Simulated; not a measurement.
## Bands, cutoff and cost in G0W0 for Ga2Se3 (Cc)

How do accuracy and time trade against each other in G0W0 on Ga2Se3 (Cc)?

Main program and level: unnamed code; G0W0 on LDA, plane waves, PAW; PAW set soft_1.

### Step 1. Set-up

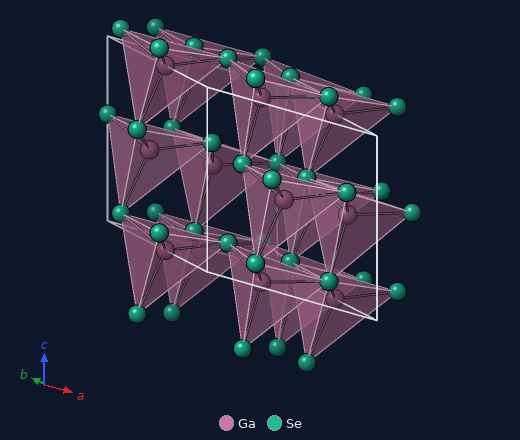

Start, viewed slightly off an axis; gallium pink, selenium teal. This picture shows the conventional cell, with its axes. Some periodic images of atoms are drawn too.

As a file:

```cif
data_structure
_symmetry_space_group_name_H-M 'P 1'
_symmetry_Int_Tables_number 1
_cell_length_a 6.7097
_cell_length_b 6.7097
_cell_length_c 6.6600
_cell_angle_alpha 98.879
_cell_angle_beta 98.879
_cell_angle_gamma 120.489
_cell_volume 245.56
loop_
_atom_site_label
_atom_site_type_symbol
_atom_site_fract_x
_atom_site_fract_y
_atom_site_fract_z
_atom_site_occupancy
Ga1 Ga 0.21310 0.72670 0.99670 1
Ga2 Ga 0.72670 0.21310 0.49670 1
Ga3 Ga 0.57980 0.42020 0.00000 1
Ga4 Ga 0.42020 0.57980 0.50000 1
Se5 Se 0.61610 0.10170 0.10730 1
Se6 Se 0.10170 0.61610 0.60730 1
Se7 Se 0.25040 0.41400 0.11160 1
Se8 Se 0.41400 0.25040 0.61160 1
Se9 Se 0.94810 0.78950 0.13680 1
Se10 Se 0.78950 0.94810 0.63680 1
```

The cell and positions come from the Crystallography Open Database and are kept as given unless a step says otherwise.

### Step 2. 168 empty bands, screening to 45 eV

Now the one-shot GW correction: screening in the RPA, then the self-energy of the levels asked for. This step takes PAW set soft_1 files.

input.yaml

```yaml
crystal:
  lattice:
    - [3.33, -5.825, 0.0]
    - [3.33, 5.825, 0.0]
    - [-2.0713146338, 0.0, 6.3297121331]
  atoms:
    - { symbol: Ga, position: [0.2131, 0.7267, 0.9967] }
    - { symbol: Ga, position: [0.7267, 0.2131, 0.4967] }
    - { symbol: Ga, position: [0.5798, 0.4202, 0.0] }
    - { symbol: Ga, position: [0.4202, 0.5798, 0.5] }
    - { symbol: Se, position: [0.6161, 0.1017, 0.1073] }
    - { symbol: Se, position: [0.1017, 0.6161, 0.6073] }
    - { symbol: Se, position: [0.2504, 0.414, 0.1116] }
    - { symbol: Se, position: [0.414, 0.2504, 0.6116] }
    - { symbol: Se, position: [0.9481, 0.7895, 0.1368] }
    - { symbol: Se, position: [0.7895, 0.9481, 0.6368] }
kpoints:
  mp_grid: { grid: [4, 4, 2] }
hamiltonian:
  xc: lda
  pseudopotentials: { kind: paw, paw: { folder: soft_1 }, xc_functional: pbe }
scf:
  occupations: { method: fixed }
gw:
  n_empty_bands: 168
  ecut_chi: 45
  qp_bands: [v3, c3]
  qp_kpoints: band_edges
  screening: { model: contour_deformation }
```

Launch:

```bash
> dft run input.yaml --threads 3 --pin off --max-ram 92160MiB --backend cuda --events-out ev --progress --plain --runs-dir out --devices 1 --max-vram 13GiB
```

Numbers of over 12 decimals in the logs are rounded to 6 here.

The log of the run:

```text
GPUs: using 1 of 1 available (devices: 1).
Engine: dft, x86_64-unknown-linux-gnu
Pseudopotentials: kind: paw
Pseudopotential: Ga, paw, valence charge 13, recommended cutoff 420 eV (normal), soft_1/Ga.paw
Pseudopotential: Se, paw, valence charge 16, recommended cutoff 420 eV (normal), soft_1/Se.paw
Functional definition: SPW92
  exchange = slater_x
  correlation = pw_c
device memory: the entry about to start is reckoned to put 4.6 GiB on a device that reports 47.0 GiB free (of which the cap on the GPU budget leaves the run 13.0 GiB)
GPU FFT provider: cuFFT
GPU libraries: cuBLAS 13.8.2, cuFFT 12.4.0, cuSOLVER 12.3.4
Crystal: 10 atoms, lattice volume = 245.558 Å³
Basis set: ecut = 420 eV, 4803 PW (Γ)
Bands: 89, of which v1, the nominal top of the filled ones, is band 74 counted from 1 (73 counted from 0)
Symmetry: 2 space group operations
Space group: Cc (ITA 9), of the structure as read, at distance tolerance 6.3e-5 Å
k-points: 14 of 32 (time reversal used)
Non-local potential: Ga, projectors of the file, l = 0: 2, l = 1: 2, l = 2: 3, l = 3: 1
Non-local potential: Se, projectors of the file, l = 0: 2, l = 1: 2, l = 2: 3, l = 3: 1
PAW form: soft (Blöchl's): semilocal exchange-correlation on the pseudo side does not see the compensation charge
PAW frozen core: Ga, regenerated for the run's functional, and the local potential with it (the file was generated under x = pbe(κ = 0.804, μ = 0.219515), c = pbe(β = 0.066725))
PAW frozen core: Se, regenerated for the run's functional, and the local potential with it (the file was generated under x = pbe(κ = 0.804, μ = 0.219515), c = pbe(β = 0.066725))
PAW one-centre angular grid: Ga, 590 points (default); XC on 64 Gauss nodes
PAW one-centre angular grid: Se, 590 points (default); XC on 64 Gauss nodes
Initial density: superposition of atomic densities (chi_scale 0.1, normalization cell, long waves kept (reshape's long-wave potential 0.06 eV rms))
Initial wavefunctions: pseudopotential atomic-orbital guess
GPU buffer pool allocated for 91125 grid points (all kernels)
GPU transforms: local potential and band sums: pruned to the plane-wave sphere, on 45×45×45
Functional: x = slater, c = lda
SCF iter   1: F=—  HF=-47135.262530 eV  |F-HF|=—  |Δ(HF+E_count)|=         —  Δρ=5.36e-2  dr2=6.36e0  ethr=3.10e-3  ⟨swp⟩=4.7  Hψ=3829  notcnv=0  defer=179
preconditioner: auto → Resta (q_TF=auto, 2.508 Å⁻¹)  ε∞=3.1  [insulator: Δε(μ)=0.953 eV  Ē_g=15.206 eV  n_scr=64 (ndim 8)  ℏωp=22.2 eV  f_vac=0.016  ε∞_Penn≈3.1]
SCF iter   2: F=—  HF=-47133.431406 eV  |F-HF|=—  |Δ(HF+E_count)|=    1.83e0  Δρ=2.20e-2  dr2=8.78e-1  ethr=3.10e-3  ⟨swp⟩=2.0  Hψ=2126  notcnv=0  defer=154
SCF iter   3: F=—  HF=-47132.986569 eV  |F-HF|=—  |Δ(HF+E_count)|=   4.45e-1  Δρ=9.67e-3  dr2=1.79e-1  ethr=5.93e-4  ⟨swp⟩=2.0  Hψ=1763  notcnv=0  defer=167
SCF iter   4: F=—  HF=-47132.897572 eV  |F-HF|=—  |Δ(HF+E_count)|=   8.90e-2  Δρ=2.05e-3  dr2=1.20e-2  ethr=1.21e-4  ⟨swp⟩=2.3  Hψ=1755  notcnv=0  defer=182
SCF iter   5: F=—  HF=-47132.900967 eV  |F-HF|=—  |Δ(HF+E_count)|=   3.40e-3  Δρ=6.34e-4  dr2=1.31e-3  ethr=8.08e-6  ⟨swp⟩=2.0  Hψ=1748  notcnv=0  defer=182
SCF iter   6: F=—  HF=-47132.901111 eV  |F-HF|=—  |Δ(HF+E_count)|=   1.44e-4  Δρ=1.57e-4  dr2=9.97e-5  ethr=8.87e-7  ⟨swp⟩=2.0  Hψ=2168  notcnv=0  defer=182
SCF iter   7: F=—  HF=-47132.901058 eV  |F-HF|=—  |Δ(HF+E_count)|=   5.37e-5  Δρ=6.71e-5  dr2=9.80e-6  ethr=6.74e-8  ⟨swp⟩=2.0  Hψ=2282  notcnv=0  defer=142
SCF iter   8: F=—  HF=-47132.901070 eV  |F-HF|=—  |Δ(HF+E_count)|=   1.26e-5  Δρ=2.13e-5  dr2=1.73e-6  ethr=6.62e-9  ⟨swp⟩=2.0  Hψ=2140  notcnv=0  defer=142
SCF iter   9: F=—  HF=-47132.901070 eV  |F-HF|=—  |Δ(HF+E_count)|=   2.69e-7  Δρ=6.80e-6  dr2=1.10e-7  ethr=1.17e-9  ⟨swp⟩=2.0  Hψ=1860  notcnv=0  defer=142
SCF iter  10: F=-47132.901070 eV  HF=-47132.901070 eV  |F-HF|=9.31e-10  |Δ(HF+E_count)|=   4.85e-8  Δρ=2.41e-6  dr2=1.30e-8  ethr=6.76e-11  ⟨swp⟩=9.9  Hψ=5780  notcnv=0
SCF 1 converged in 10 iterations: F = -47132.901070 eV  dr2 = 1.30e-8
  greatest PAW one-centre occupation: 1.000 electrons in one spin orbital (limit 2), on the Se atom at site 9 (counted from 0), in its partial waves of l = 2
device memory: the entry about to start is reckoned to put 5.6 GiB (of the 5.7 GiB reckoned in all, the device holds 0.1 GiB already) on a device that reports 44.5 GiB free (of which the cap on the GPU budget leaves the run 12.9 GiB)
NSCF: frozen V_eff on 14 k-points
the band table was solved once the SCF had ended and its energy, with any forces and stress, was formed, with the checks that follow a solve (4521 applications of the Hamiltonian). They found nothing against the state; the energy, forces and stress were not computed again (output.eigenvalues in the input reference)
device memory: the entry about to start is reckoned to put 5.2 GiB on a device that reports 44.6 GiB free (of which the cap on the GPU budget leaves the run 13.0 GiB)
NSCF: frozen V_eff on 14 k-points
G₀W₀ screening: q 1/14
[... further progress lines ...]
device memory: the entry about to start is reckoned to put 1.4 GiB on a device that reports 47.0 GiB free (of which the cap on the GPU budget leaves the run 13.0 GiB)
NSCF: frozen V_eff on 1 k-points
[...]
E_aug_tail   = -0.003135  (compensation charges beyond the density's cutoff)
  E_ewald      = -14691.835058
  E_core_change = 20.218085  (= ΣΔE_core)
  E_smearing   = -0.000000  (= −TS)
  E_closure    = 0.000000  (closes the sum)
  Σ components = -47132.901070   (vs F -47132.901070, Δ=0.00e0)
--- Band table (eV; the first three rows and the last of 14) ---
  k-point 0: bands = [... 70 lower, 5.5230, 5.9984, 6.3196, 6.5120, 7.4958, 8.1128, 8.9081, 9.3707, ... 11 higher]
  k-point 1: bands = [... 70 lower, 5.5658, 5.5658, 6.0955, 6.0955, 8.5302, 8.5302, 9.1760, 9.1760, ... 11 higher]
  k-point 2: bands = [... 70 lower, 4.9626, 5.2729, 5.9517, 6.4119, 8.4842, 9.0041, 9.4188, 9.5756, ... 11 higher]
  k-point 13: bands = [... 70 lower, 4.7540, 4.7540, 5.6531, 5.6531, 9.0525, 9.0525, 9.2355, 9.2355, ... 11 higher]
--- G₀W₀: contour deformation, 7 samples at zero and on the imaginary axis and 1 off it, 32 q-points, 168 empty bands' worth ---
  eigenvalues of the whole cell's RPA ε∞ on this k-mesh (on a slab, of 1 + 4πα/V) = 8.8199, 9.3514, 11.8871; static W/v taken at q = 0 is 0.092430
  gw.qp_kpoints: band_edges: 10 of 14 stored k-points solved, in 1 pass; an edge of the gap read off the rows below is read off those points alone
    valence top: of the k-points left out ik 7 came nearest to being solved in a further pass, in band 74 (counted from 1, as in the quasiparticle table): it holds the edge there only if its correction is more favourable than any solved in that band by at least 0.543 eV; those differ by 0.056 eV
    conduction bottom: of the k-points left out ik 7 came nearest to being solved in a further pass, in band 77 (counted from 1, as in the quasiparticle table): it holds the edge there only if its correction is more favourable than any solved in that band by at least 0.699 eV; those differ by 0.539 eV
  `?` marks the rows in doubt; gw_qp.tsv's column doubts and the gw_qp event give each row's grounds
    ik  band        ε_KS         Σx   Σc(E_QP)       V_xc       Z   E_QP_lin       E_QP  E_QP is
     0    72      5.9984   -18.3050     2.0472   -16.3607  0.7548     6.1010     6.1012  root
     0    73      6.3196   -17.9531     2.1129   -15.9094  0.7488     6.3886     6.3888  root
     0    74      6.5120   -18.0050     2.3037   -15.7317  0.7443     6.5424     6.5424  root
     0    75      7.4958   -10.7497    -3.0220   -14.8645  0.7760     8.5801     8.5886  root
     0    76      8.1128    -9.9669    -3.2117   -14.2263  0.7741     9.1613     9.1606  root ?
     0    77      8.9081    -8.4803    -3.7091   -13.0440  0.7701     9.8136     9.7626  root ?
     1    72      5.5658   -17.9903     2.2201   -15.8295  0.7497     5.6250     5.6251  root
     1    73      6.0955   -17.6461     2.3204   -15.3375  0.7413     6.1071     6.1071  root
     1    74      6.0955   -17.6461     2.3204   -15.3375  0.7413     6.1071     6.1071  root
     1    75      8.5302   -10.3146    -3.3272   -14.7750  0.7701     9.6566     9.6633  root
     1    76      8.5302   -10.3146    -3.3272   -14.7750  0.7701     9.6566     9.6633  root
     1    77      9.1760    -9.1262    -3.7715   -13.8005  0.7643    10.1507    10.0788  root ?
     2    72      5.2729   -17.6273     2.3872   -15.2466  0.7404     5.2793     5.2794  root
     2    73      5.9517   -17.5151     2.2041   -15.3410  0.7430     5.9818     5.9818  root
     2    74      6.4119   -17.7888     2.3270   -15.4810  0.7423     6.4311     6.4311  root
     2    75      8.4842   -11.4350    -3.1581   -15.7294  0.7652     9.6155     9.6206  root
     2    76      9.0041   -10.6843    -3.4005   -15.2138  0.7632    10.1317    10.1331  root
     2    77      9.4188   -10.0604    -3.7391   -14.9173  0.7570    10.5419    10.5366  root
     3    72      5.4656   -17.7472     2.2564   -15.5302  0.7453     5.5050     5.5050  root
     3    73      5.8387   -17.3784     2.3963   -14.9743  0.7359     5.8310     5.8310  root
     3    74      6.0046   -17.3446     2.4160   -14.9043  0.7361     5.9803     5.9804  root
     3    75      8.6999    -9.3506    -3.5385   -13.7848  0.7693     9.6617     9.5956  root ?
     3    76      8.8222   -10.3907    -3.4306   -14.9073  0.7640     9.9093     9.9082  root
     3    77      9.1114   -10.8060    -3.4649   -15.4180  0.7601    10.2582    10.2584  root
     4    72      5.0472   -17.5817     2.3564   -15.2462  0.7393     5.0680     5.0681  root
     4    73      5.5756   -17.1871     2.4189   -14.7466  0.7312     5.5539     5.5539  root
     4    74      6.3191   -17.5317     2.3908   -15.1386  0.7389     6.3168     6.3168  root
     4    75      8.8407    -9.9661    -3.4545   -14.4642  0.7663     9.8913     9.8842  root ?
     4    76      8.9937   -10.4004    -3.5136   -15.0375  0.7628    10.1169    10.1172  root
     4    77      9.0978    -9.5980    -3.5719   -14.1913  0.7658    10.1376    10.1192  root ?
[...]
5    75      7.9524   -10.1176    -3.2695   -14.3235  0.7732     8.9822     8.8888  root ?
     5    76      8.3457    -9.6271    -3.3753   -13.9136  0.7716     9.3305     9.2570  root ?
[...]
6    76      9.0285    -9.5584    -3.5772   -14.0593  0.7673    10.0368     9.9522  root ?
[...]
8    77      8.9679    -9.8074    -3.4904   -14.3382  0.7666    10.0163    10.0083  root ?
[...]
10    73      5.8193   -17.6875     2.2422   -15.4797  0.7440     5.8537     5.8538  root
    10    74      6.3692   -17.7441     2.3256   -15.4364  0.7419     6.3871     6.3871  root
    10    75      8.2223   -10.6163    -3.2359   -14.7836  0.7690     9.2430     9.1538  root ?
    10    76      8.6137    -9.6806    -3.4206   -14.0086  0.7693     9.5931     9.5211  root ?
    10    77      8.8911   -10.2342    -3.5144   -14.8777  0.7642    10.0191    10.0201  root
    12    72      5.3214   -17.8033     2.2378   -15.6406  0.7457     5.3963     5.3965  root
    12    73      5.8349   -17.6073     2.3276   -15.2903  0.7393     5.8455     5.8455  root
    12    74      6.3456   -17.7341     2.3711   -15.3783  0.7409     6.3608     6.3608  root
    12    75      8.0599   -10.3196    -3.2565   -14.6675  0.7722     9.1460     9.1512  root
    12    76      8.3221    -8.9555    -3.4633   -13.2724  0.7728     9.2245     9.1757  root ?
    12    77      8.6438    -7.3570    -3.4975   -11.5217  0.7807     9.3299     9.3110  root
[key lines of the parts left out:]
SCF converged after 10 iterations
Free energy (F): -47132.901070 eV
Fermi energy:    6.512024 eV
```

Elapsed: 21 s, on 1 × NVIDIA H100 80GB HBM3 (shared by 6 runs) with 3 threads of AMD EPYC 7R13 (Zen 3), shared host; peak memory 1.5 GiB.

The column dr2 measures how far the density is from self-consistency, as an energy; F and HF (Harris–Foulkes) agree once it is small.

This step gave:

| Item | Value |
| --- | --- |
| bands summed | 242 |
| RPA ε∞ on this mesh (eigenvalues) | 8.820, 9.351, 11.89 |
| plane waves in the screening matrix | 177 |
| q-points in the mesh | 32 |
| G0W0 gap on the mesh | 2.046 eV |
| k of the valence top | 0, 0, 0 |
| k of the conduction bottom | 0, 0, 0 |
| starting gap on the mesh | 0.9838 eV |
| Z at the valence top | 0.7443 |
| Z at the conduction bottom | 0.7760 |
| least direct G0W0 gap on the computed points | 2.046 eV |

The gap on the mesh goes from 0.98 eV to 2.05 eV, a correction of +1.06 eV. Between the two edge states, bare exchange in place of the xc potential would open the gap by 6.39 eV, and correlation takes back 5.33 eV.

### Step 3. 476 empty bands, screening to 90 eV

Another rung: the empty bands reach about as high as the screening cutoff, so the two stay in balance.

Changes to input.yaml since step 2:

```diff
@@ -24,4 +24,4 @@
 gw:
-  n_empty_bands: 168
-  ecut_chi: 45
+  n_empty_bands: 476
+  ecut_chi: 90
   qp_bands: [v3, c3]
```

The log of the run:

```text
GPUs: using 1 of 1 available (devices: 1).
[...]
GPU FFT provider: cuFFT
GPU libraries: cuBLAS 13.8.2, cuFFT 12.4.0, cuSOLVER 12.3.4
Crystal: 10 atoms, lattice volume = 245.558 Å³
Basis set: ecut = 420 eV, 4803 PW (Γ)
Bands: 89, of which v1, the nominal top of the filled ones, is band 74 counted from 1 (73 counted from 0)
Symmetry: 2 space group operations
[...]
k-points: 14 of 32 (time reversal used)
[...]
GPU buffer pool allocated for 91125 grid points (all kernels)
[...]
SCF iter   1: F=—  HF=-47135.262530 eV  |F-HF|=—  |Δ(HF+E_count)|=         —  Δρ=5.36e-2  dr2=6.36e0  ethr=3.10e-3  ⟨swp⟩=4.7  Hψ=3829  notcnv=0  defer=179
[...]
SCF iter  10: F=-47132.901070 eV  HF=-47132.901070 eV  |F-HF|=9.31e-10  |Δ(HF+E_count)|=   4.85e-8  Δρ=2.41e-6  dr2=1.30e-8  ethr=6.76e-11  ⟨swp⟩=9.9  Hψ=5780  notcnv=0
SCF 1 converged in 10 iterations: F = -47132.901070 eV  dr2 = 1.30e-8
[...]
NSCF: frozen V_eff on 14 k-points
[...]
G₀W₀ screening: q 1/14
[... further progress lines ...]
[...]
SCF converged after 10 iterations
Free energy (F): -47132.901070 eV
[...]
Internal energy: -47132.901070 eV  (E = F + TS)
E sigma→0 (E₀):  -47132.901070 eV
Fermi energy:    6.512024 eV
[...]
--- Band table (eV; the first three rows and the last of 14) ---
  k-point 0: bands = [... 70 lower, 5.5230, 5.9984, 6.3196, 6.5120, 7.4958, 8.1128, 8.9081, 9.3707, ... 11 higher]
  k-point 1: bands = [... 70 lower, 5.5658, 5.5658, 6.0955, 6.0955, 8.5302, 8.5302, 9.1760, 9.1760, ... 11 higher]
  k-point 2: bands = [... 70 lower, 4.9626, 5.2729, 5.9517, 6.4119, 8.4842, 9.0041, 9.4188, 9.5756, ... 11 higher]
  k-point 13: bands = [... 70 lower, 4.7540, 4.7540, 5.6531, 5.6531, 9.0525, 9.0525, 9.2355, 9.2355, ... 11 higher]
[...]
0    72      5.9984   -18.3050     1.6565   -16.3607  0.7489     5.7081     5.7105  root
     0    73      6.3196   -17.9531     1.7347   -15.9094  0.7429     6.0075     6.0105  root
     0    74      6.5120   -18.0050     1.9319   -15.7317  0.7385     6.1667     6.1707  root
     0    75      7.4958   -10.7497    -3.3950   -14.8645  0.7723     8.2376     8.2156  root
     0    76      8.1128    -9.9669    -3.5758   -14.2263  0.7707     8.8159     8.7965  root
     0    77      8.9081    -8.4803    -3.9727   -13.0440  0.7679     9.5133     9.4991  root
     1    72      5.5658   -17.9903     1.8442   -15.8295  0.7443     5.2458     5.2491  root
     1    73      6.0955   -17.6461     1.9612   -15.3375  0.7357     5.7436     5.7480  root
[...]
12    74      6.3456   -17.7341     2.0030   -15.3783  0.7353     5.9882     5.9928  root
    12    75      8.0599   -10.3196    -3.6428   -14.6675  0.7687     8.7865     8.7649  root
    12    76      8.3221    -8.9555    -3.7351   -13.2724  0.7703     8.9167     8.9040  root
    12    77      8.6438    -7.3570    -3.7179   -11.5217  0.7792     9.0970     9.0906  root
```

Wall time 63 s (1 × NVIDIA H100 80GB HBM3 (shared by 6 runs) with 3 threads); peak memory 2.4 GiB.

This step gave:

```
bands summed                                 : 550
RPA ε∞ on this mesh (eigenvalues)            : 8.696, 9.220, 11.68
plane waves in the screening matrix          : 471
q-points in the mesh                         : 32
G0W0 gap on the mesh                         : 2.045 eV
k of the valence top                         : 0, 0, 0
k of the conduction bottom                   : 0, 0, 0
starting gap on the mesh                     : 0.9838 eV
Z at the valence top                         : 0.7385
Z at the conduction bottom                   : 0.7723
least direct G0W0 gap on the computed points : 2.045 eV
```

Against the run with 4×4×2 mesh, 168 empty bands, screening to 45 eV, PAW set soft_1 files, the gap moves by −0.001 eV.

### Step 4. 1024 empty bands, screening to 150 eV

Changes to input.yaml since step 3:

```diff
@@ -24,4 +24,4 @@
 gw:
-  n_empty_bands: 476
-  ecut_chi: 90
+  n_empty_bands: 1024
+  ecut_chi: 150.0
   qp_bands: [v3, c3]
```

The log of the run:

```text
GPUs: using 1 of 1 available (devices: 1).
[...]
GPU FFT provider: cuFFT
GPU libraries: cuBLAS 13.8.2, cuFFT 12.4.0, cuSOLVER 12.3.4
Crystal: 10 atoms, lattice volume = 245.558 Å³
Basis set: ecut = 420 eV, 4803 PW (Γ)
Bands: 89, of which v1, the nominal top of the filled ones, is band 74 counted from 1 (73 counted from 0)
Symmetry: 2 space group operations
[...]
k-points: 14 of 32 (time reversal used)
[...]
1    73      6.0955   -17.6461     1.7697   -15.3375  0.7348     5.5442     5.5565  root
[...]
12    74      6.3456   -17.7341     1.8068   -15.3783  0.7343     5.7839     5.7965  root
    12    75      8.0599   -10.3196    -3.8240   -14.6675  0.7683     8.5929     8.5837  root
    12    76      8.3221    -8.9555    -3.8813   -13.2724  0.7700     8.7638     8.7577  root
    12    77      8.6438    -7.3570    -3.8238   -11.5217  0.7791     8.9881     8.9847  root
[key lines of the parts left out:]
SCF converged after 10 iterations
Free energy (F): -47132.901070 eV
Fermi energy:    6.512024 eV
```

Run time: 2.2 min. Hardware: 1 × NVIDIA H100 80GB HBM3 (shared by 6 runs) with 3 threads; peak memory 4.9 GiB; 3.6 min of CPU time.

Numbers from this step:

| Quantity | Value |
| --- | --- |
| bands summed | 1098 |
| RPA ε∞ on this mesh (eigenvalues) | 8.689, 9.213, 11.66 |
| plane waves in the screening matrix | 1033 |
| G0W0 gap on the mesh | 2.046 eV |
| k of the valence top | 0, 0, 0 |
| k of the conduction bottom | 0, 0, 0 |
| starting gap on the mesh | 0.9838 eV |
| least direct G0W0 gap on the computed points | 2.046 eV |

Against the run with 4×4×2 mesh, 476 empty bands, screening to 90 eV, PAW set soft_1 files, the gap moves by +0.001 eV.

(Continued in part 2 of 2.)

[Paths, hosts, dates, memory and timing lines, banners, echoed tables and standing remarks are left out of the program output.]

[Logs are printed without paths, hosts, clocks, repeated set-up lines and the standing remarks that a program may print on its own settings, such as how far it seeks lower states.]

[Runs of the session that timed out or met a known fault of the program may be left out.]

[Cells called generated may have been cut or substituted from an entry of the Crystallography Open Database or the Materials Project.]

[Hosts, paths, dates, database ids (printed as entryN), source tags and the programs' standing remarks are cut or masked in the printed files.]
